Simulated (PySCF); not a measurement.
# C9H14Si: NMR shifts in solvents, part 1 of 2

Aim: compute the NMR shifts of C9H14Si (`C[Si](C)(C)c1ccccc1`), and see what a dielectric continuum does where one was used.

The runs use PySCF 2.14.0, with density-fitted response routines of our own; the level of theory stands in each step. All values are computed, except where a source is named. Atoms count from 0, in the outputs and in this text.

**Experimental background.**

W. Buchner, W. Wolfsberger, Z. Naturforsch. 32b (1977) 967 reports, for a solution: ²⁹Si shift of Si1 against TMS -5.1 ppm.

How close the calculation comes is told below.

### 1 Starting geometry

24 atoms, charge 0, multiplicity 1; geometry from: GFN2-xTB.

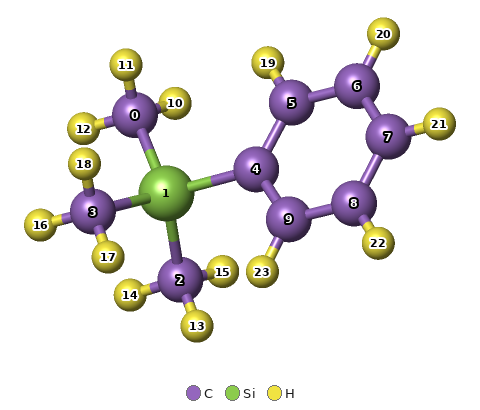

The starting geometry (carbon purple, silicon green, hydrogen yellow), atoms numbered; sticks join atoms by distance.

### 2 Geometry optimisation at PBE0-D3(BJ)/def2-SVP

The job: settings as JSON, then the geometry in Å.

```
{"job": {"xc": "PBE0", "basis": "def2-SVP", "d3": "d3bj", "grid": 1, "kind": "geom"}, "charge": 0, "multiplicity": 1}
C     -2.211649     1.366042    -0.463579
Si    -1.228943    -0.127704     0.197345
C     -1.824817    -1.712461    -0.686034
C     -1.526883    -0.293103     2.076460
C      0.633195     0.096807    -0.117334
C      1.150334     1.222549    -0.751351
C      2.509284     1.366432    -0.969641
C      3.386377     0.378679    -0.555943
C      2.893274    -0.750875     0.075673
C      1.533844    -0.884386     0.290143
H     -2.077264     1.489882    -1.533595
H     -1.906860     2.289121     0.019413
H     -3.274462     1.239843    -0.281213
H     -1.304909    -2.590942    -0.316775
H     -2.888027    -1.872122    -0.533299
H     -1.651498    -1.657480    -1.756478
H     -2.582687    -0.415101     2.298996
H     -1.005470    -1.152533     2.486037
H     -1.178014     0.585086     2.611302
H      0.477349     2.000808    -1.079629
H      2.885939     2.251232    -1.464139
H      4.448289     0.487630    -0.724893
H      3.571076    -1.528006     0.400885
H      1.160788    -1.769635     0.785207
```

On the command line:

```bash
$ OMP_NUM_THREADS=1 python probes_run.py task.json out
```

The driver reads the jobs from task.json and runs them one after another.

Output:

```text
step   0  E = -640.05063787  max force = 0.017236
step   1  E = -640.05397056  max force = 0.002307
step   2  E = -640.05411360  max force = 0.001473
step   3  E = -640.05414138  max force = 0.001855
step   4  E = -640.05414661  max force = 0.001278
step   5  E = -640.05416990  max force = 0.000243
step   6  E = -640.05417553  max force = 0.000290
optimisation converged
```

It took 7.3 min on 1 thread, shared host.

Step by step:

| step | energy from step 0 (eV) | largest force component (eV/Å) |
| --- | --- | --- |
| 0 | 0.0000 | 0.8863 |
| 1 | -0.0907 | 0.1186 |
| 2 | -0.0946 | 0.0757 |
| 3 | -0.0953 | 0.0954 |
| 4 | -0.0955 | 0.0657 |
| 5 | -0.0961 | 0.0125 |
| 6 | -0.0963 | 0.0149 |

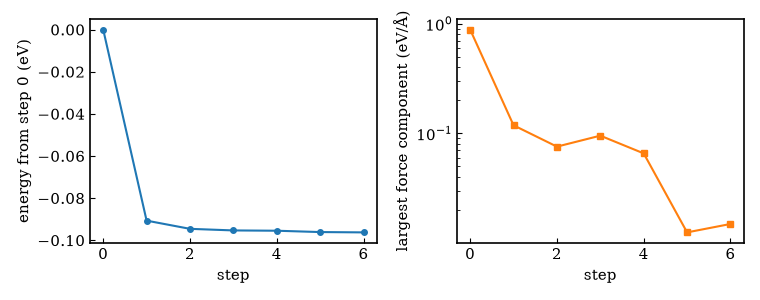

Energy and force, step by step.

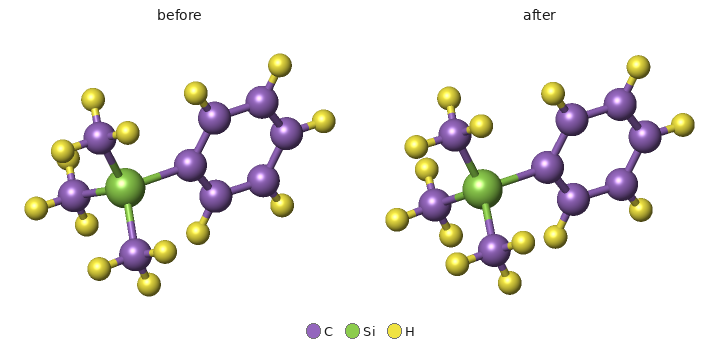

The geometry before (left) and after (right).

Close pairs (by a distance rule), those that changed most:

| bond | before (Å) | after (Å) | change (Å) |
| --- | --- | --- | --- |
| Si1–C2 | 1.910 | 1.883 | -0.027 |
| Si1–C3 | 1.910 | 1.883 | -0.027 |
| C0–Si1 | 1.906 | 1.881 | -0.025 |
| C3–H17 | 1.085 | 1.101 | +0.016 |
| C3–H16 | 1.086 | 1.102 | +0.016 |
| C0–H11 | 1.085 | 1.101 | +0.016 |
| C0–H10 | 1.086 | 1.101 | +0.016 |
| C2–H13 | 1.086 | 1.101 | +0.016 |

The final coordinates are the input of the step that follows.

```
                         at the end point                value
  point group (found at 0.08 Å tolerance)                   C1
rotational constants (GHz, main isotopes)  2.027, 0.723, 0.641
                        dipole moment (D)                 0.19
```

### 3 NMR shieldings: PBE0/pcSseg-1 in chloroform

The job: settings as JSON, then the geometry in Å.

```
{"job": {"kind": "nmr", "xc": "PBE0", "basis": "pcSseg-1", "solvent": "chloroform", "pop": true}, "charge": 0, "multiplicity": 1}
C     -2.190224     1.256093    -0.673453
Si    -1.247297    -0.126593     0.185228
C     -1.790217    -1.794338    -0.499502
C     -1.575721    -0.071639     2.038719
C      0.606167     0.084962    -0.112483
C      1.134712     1.213216    -0.757031
C      2.507929     1.356983    -0.956076
C      3.383550     0.368432    -0.511511
C      2.880888    -0.762563     0.132014
C      1.508068    -0.898279     0.326745
H     -1.988240     1.268671    -1.756122
H     -1.924424     2.243541    -0.264260
H     -3.274707     1.120015    -0.536190
H     -1.221684    -2.618670    -0.040871
H     -2.859168    -1.973699    -0.301820
H     -1.630484    -1.842639    -1.588051
H     -2.651112    -0.173824     2.255874
H     -1.047101    -0.887119     2.557134
H     -1.227277     0.880004     2.469474
H      0.464216     1.999783    -1.115161
H      2.895855     2.245015    -1.461784
H      4.459768     0.478062    -0.666964
H      3.562770    -1.541820     0.482173
H      1.133964    -1.794265     0.833283
```

With the program's defaults for keys left out, this is: GIAO PBE0/pcSseg-1 NMR shielding, non-relativistic, IEF-PCM chloroform.

Output:

```text
coarse grid: 20080 points
cycle   1  E = -640.1726872449  dE =  1.072e+00  |g| = 5.686e-01  |ddm| = 4.537e+00
cycle   2  E = -640.1674027057  dE =  5.285e-03  |g| = 5.933e-01  |ddm| = 1.082e+00
cycle   3  E = -640.2595196762  dE = -9.212e-02  |g| = 3.092e-02  |ddm| = 5.218e-01
cycle   4  E = -640.2595194747  dE =  2.014e-07  |g| = 3.093e-02  |ddm| = 5.573e-02
cycle   5  E = -640.2597783128  dE = -2.588e-04  |g| = 5.465e-03  |ddm| = 3.285e-02
cycle   6  E = -640.2597859795  dE = -7.667e-06  |g| = 1.521e-03  |ddm| = 6.730e-03
final grid: 188008 points
cycle   7  E = -640.3184208452  dE = -4.309e-05  |g| = 9.248e-03  |ddm| = 5.364e-02
cycle   8  E = -640.3184174088  dE =  3.436e-06  |g| = 1.010e-02  |ddm| = 1.621e-02
cycle   9  E = -640.3184432681  dE = -2.586e-05  |g| = 7.719e-04  |ddm| = 7.941e-03
cycle  10  E = -640.3184433971  dE = -1.290e-07  |g| = 3.614e-04  |ddm| = 1.095e-03
cycle  11  E = -640.3184434329  dE = -3.583e-08  |g| = 5.918e-05  |ddm| = 3.875e-04
cycle  12  E = -640.3184434337  dE = -7.776e-10  |g| = 2.494e-05  |ddm| = 7.532e-05
converged SCF energy = -640.3184434337

GIAO shielding tensors (ppm)
atom      isotropic    diamagn.    paramagn.     s11        s22        s33       span
  0 C      188.128     256.421     -68.294    184.907    188.346    191.130      6.223
  1 Si     356.028     883.959    -527.931    343.283    349.379    375.423     32.140
  2 C      185.353     255.937     -70.584    181.027    185.166    189.867      8.840
  3 C      184.213     255.721     -71.508    180.171    183.268    189.200      9.030
  4 C       38.580     263.375    -224.796    -51.009    -25.152    191.900    242.909
  5 C       45.153     253.559    -208.407    -72.104     33.872    173.690    245.795
  6 C       51.097     254.236    -203.139    -61.615     38.993    175.915    237.530
  7 C       49.705     255.405    -205.700    -61.062     33.641    176.535    237.596
  8 C       50.985     254.411    -203.426    -62.220     39.179    175.995    238.215
  9 C       44.332     254.408    -210.076    -73.577     31.861    174.711    248.288
 10 H       30.867      32.361      -1.494     26.926     28.144     37.533     10.608
 11 H       30.754      32.329      -1.575     26.662     28.094     37.507     10.844
 12 H       30.983      29.808       1.176     26.226     28.746     37.978     11.751
 13 H       30.775      32.441      -1.667     25.673     29.081     37.570     11.897
 14 H       31.039      29.888       1.151     26.678     28.264     38.175     11.497
 15 H       31.150      31.927      -0.777     27.172     28.759     37.519     10.347
 16 H       31.053      29.837       1.216     26.770     28.129     38.261     11.491
 17 H       30.917      32.234      -1.316     26.024     29.186     37.541     11.517
 18 H       31.169      31.967      -0.798     27.004     29.100     37.405     10.401
 19 H       23.600      34.671     -11.071     18.655     21.928     30.217     11.563
 20 H       23.705      30.043      -6.338     20.079     24.147     26.890      6.811
 21 H       23.684      28.542      -4.857     20.205     24.618     26.230      6.025
 22 H       23.635      30.114      -6.480     19.975     24.092     26.838      6.863
 23 H       23.489      34.458     -10.969     19.178     21.511     29.777     10.599
```

It took 2.5 min on 1 thread, shared host.

The references, computed at this level on geometries of the same kind, shield at (ppm): ¹H TMS 31.25, ¹³C TMS 185.2, ²⁹Si TMS 351.9. Their shielding less the atom's gives the shift. The references are single molecules in the same continuum. Atoms listed in one row are averaged.

```csv
atoms,environment,σ (ppm),δ (ppm),measured
C4,substituted aromatic carbon,38.6,146.6,–
"C5, C9",aromatic CH,44.7,140.4,–
C7,aromatic CH,49.7,135.5,–
"C6, C8",aromatic CH,51.0,134.1,–
"C0, C2, C3",methyl carbon bonded to Si,185.9,-0.7,–
"H19, H23",hydrogen on an aromatic CH,23.54,7.70,–
"H20, H22",hydrogen on an aromatic CH,23.67,7.58,–
H21,hydrogen on an aromatic CH,23.68,7.56,–
"H10, H11, H12, H13, H14 and 4 more",hydrogen on a methyl carbon bonded to Si,30.97,0.28,–
Si1,silicon bonded to 4 C,356.0,-4.2,-5.1
```

Measured values: solution; W. Buchner, W. Wolfsberger, Z. Naturforsch. 32b (1977) 967, against TMS.

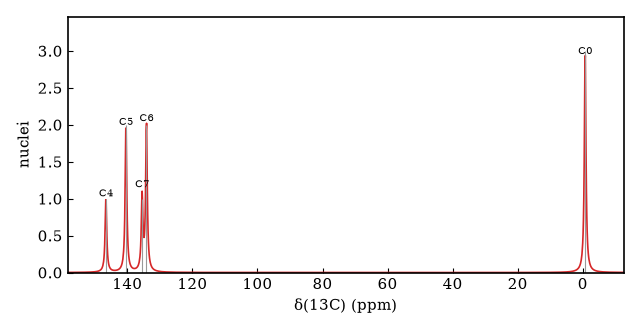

¹³C lines at the computed shifts, without couplings. Lines are broadened to a width of 0.59 ppm (Lorentzian).

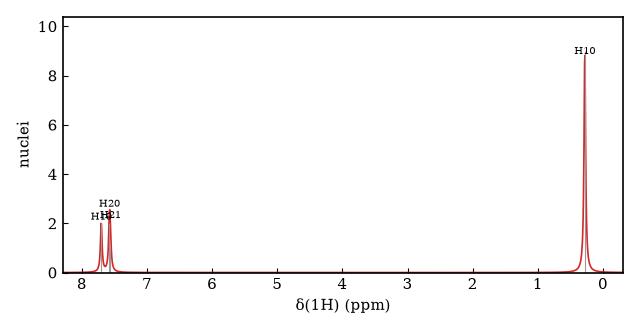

¹H lines at the computed shifts, without couplings. Lines are broadened to a width of 0.03 ppm (Lorentzian).

The run also stored atomic charges by several schemes (e):

```csv
atoms,Mulliken,IAO,Hirshfeld,ESP fit
"C0, C2, C3",-0.64,-0.72,-0.22,-0.76
Si1,1.00,1.09,0.40,1.04
C4,-0.40,-0.28,-0.10,-0.16
"C5, C9",-0.10,-0.15,-0.05,-0.18
"C6, C8",-0.09,-0.16,-0.06,-0.13
C7,-0.10,-0.15,-0.05,-0.17
```

ESP fit charges:

C0 -0.75; Si1 1.04; C2 -0.76; C3 -0.77; C4 -0.16; C5 -0.19; C6 -0.12; C7 -0.17; C8 -0.13; C9 -0.17; H10 0.16; H11 0.16; H12 0.17; H13 0.16; H14 0.17; H15 0.16; H16 0.17; H17 0.16; H18 0.16; H19 0.14; H20 0.14; H21 0.15; H22 0.14; H23 0.14

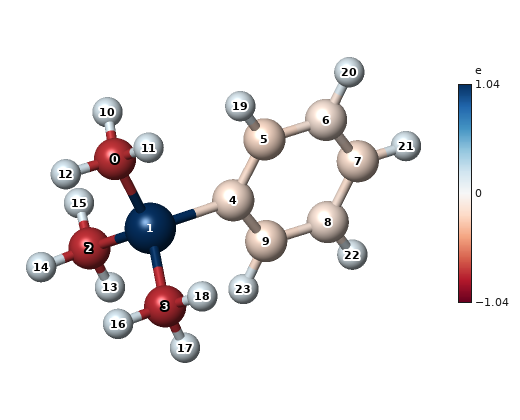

ESP fit charges, as colours on the atoms.

Mayer bond orders: C0–Si1 0.98, Si1–C2 0.98, Si1–C3 0.99, Si1–C4 0.79, C4–C5 1.43, C5–C6 1.44, C6–C7 1.43, C7–C8 1.42, C8–C9 1.45, C9–C4 1.42.

Ring of atoms C4, C5, C6, C7, C8, C9: NICS(0) -7.9, NICS(1) -11.4, NICS(1)zz -28.4 ppm (means of both faces).

### 4 NMR shieldings: PBE0/pcSseg-1 in tetrahydrofuran

Same as in step 3 but for these lines:

```diff
@@ -1,2 +1,2 @@
-{"job": {"kind": "nmr", "xc": "PBE0", "basis": "pcSseg-1", "solvent": "chloroform", "pop": true}, "charge": 0, "multiplicity": 1}
+{"job": {"kind": "nmr", "xc": "PBE0", "basis": "pcSseg-1", "solvent": "tetrahydrofuran", "pop": false}, "charge": 0, "multiplicity": 1}
 C     -2.190224     1.256093    -0.673453
```

Method: GIAO PBE0/pcSseg-1 NMR shielding, non-relativistic, IEF-PCM tetrahydrofuran.

Output:

```text
coarse grid: 20080 points
cycle   1  E = -640.1738516805  dE =  1.071e+00  |g| = 5.672e-01  |ddm| = 4.537e+00
cycle   2  E = -640.1693703225  dE =  4.481e-03  |g| = 5.894e-01  |ddm| = 1.067e+00
cycle   3  E = -640.2602249588  dE = -9.085e-02  |g| = 2.948e-02  |ddm| = 5.131e-01
cycle   4  E = -640.2602399894  dE = -1.503e-05  |g| = 2.860e-02  |ddm| = 5.152e-02
cycle   5  E = -640.2604587161  dE = -2.187e-04  |g| = 5.540e-03  |ddm| = 3.034e-02
cycle   6  E = -640.2604666336  dE = -7.917e-06  |g| = 1.526e-03  |ddm| = 6.767e-03
final grid: 188008 points
cycle   7  E = -640.3190944281  dE = -4.316e-05  |g| = 9.247e-03  |ddm| = 5.379e-02
cycle   8  E = -640.3190909544  dE =  3.474e-06  |g| = 1.010e-02  |ddm| = 1.607e-02
cycle   9  E = -640.3191168096  dE = -2.586e-05  |g| = 8.313e-04  |ddm| = 7.909e-03
cycle  10  E = -640.3191169680  dE = -1.584e-07  |g| = 3.530e-04  |ddm| = 1.142e-03
cycle  11  E = -640.3191170019  dE = -3.393e-08  |g| = 5.797e-05  |ddm| = 3.730e-04
cycle  12  E = -640.3191170026  dE = -7.487e-10  |g| = 2.413e-05  |ddm| = 7.471e-05
converged SCF energy = -640.3191170026

GIAO shielding tensors (ppm)
atom      isotropic    diamagn.    paramagn.     s11        s22        s33       span
  0 C      188.214     256.459     -68.245    184.987    188.424    191.232      6.244
  1 Si     355.981     883.961    -527.980    343.149    349.297    375.496     32.347
  2 C      185.469     256.005     -70.537    181.127    185.266    190.013      8.887
  3 C      184.330     255.791     -71.461    180.271    183.369    189.349      9.078
  4 C       38.465     263.363    -224.898    -51.095    -25.474    191.965    243.060
  5 C       45.086     253.537    -208.452    -72.148     33.529    173.876    246.025
  6 C       51.058     254.231    -203.173    -61.655     38.709    176.118    237.773
  7 C       49.644     255.422    -205.777    -61.131     33.324    176.740    237.871
  8 C       50.934     254.409    -203.476    -62.285     38.885    176.201    238.487
  9 C       44.267     254.378    -210.110    -73.618     31.466    174.954    248.572
 10 H       30.864      32.360      -1.496     26.918     28.136     37.537     10.619
 11 H       30.745      32.323      -1.578     26.648     28.079     37.507     10.859
 12 H       30.974      29.797       1.176     26.209     28.735     37.977     11.768
 13 H       30.762      32.438      -1.677     25.653     29.062     37.570     11.917
 14 H       31.025      29.880       1.146     26.657     28.246     38.173     11.516
 15 H       31.158      31.939      -0.781     27.178     28.767     37.528     10.350
 16 H       31.038      29.829       1.209     26.748     28.110     38.258     11.510
 17 H       30.909      32.235      -1.326     26.010     29.174     37.544     11.534
 18 H       31.177      31.980      -0.803     27.010     29.107     37.415     10.406
 19 H       23.573      34.642     -11.069     18.620     21.911     30.188     11.568
 20 H       23.677      30.041      -6.364     20.043     24.131     26.857      6.814
 21 H       23.656      28.552      -4.896     20.170     24.602     26.197      6.028
 22 H       23.606      30.112      -6.506     19.940     24.075     26.804      6.864
 23 H       23.456      34.419     -10.963     19.137     21.491     29.738     10.601
```

It took 2.1 min on 1 thread, shared host.

This run: δ C4 146.8, C5 140.6, C7 135.6, C6 134.3, H19 7.73, H20 7.60 ppm (means over like atoms).

(Continued in part 2 of 2.)
